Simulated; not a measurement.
# Zone-centre vibrations of AlAs

AlAs in the cubic space group F4̄3m, a = 5.675 Å. Zone-centre modes computed with PBEsol by linear response, at the computed lattice constants. Each line is drawn with a width of 6 cm⁻¹, chosen for the plot; the lines are those of transverse modes, and the longitudinal ones of polar modes lie higher.

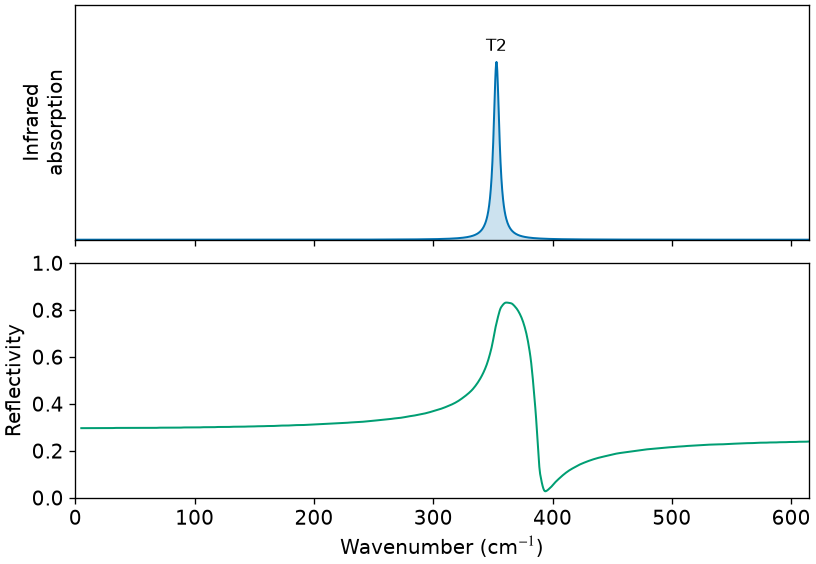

With two atoms in the primitive cell there are 3 optical modes. The two transverse ones lie at 353.0 cm⁻¹; the longitudinal one is lifted by its electric field. The vibrations raise the dielectric constant from 9.52 (electrons alone) to 11.54. By the Lyddane–Sachs–Teller relation the longitudinal partner of the single infrared mode then lies at 389 cm⁻¹. More than 80 % of the light is reflected from about 355 to 370 cm⁻¹: the reststrahlen band. The reflectivity treats each mode as an oscillator whose damping is assumed to be 2 % of its frequency.

Measured cost: 14 s on 4 threads of Arm Neoverse V2, shared host (DFPT phonons, PBEsol, AlAs, 2 atoms, k-mesh 8×8×8, cutoff 420 eV).
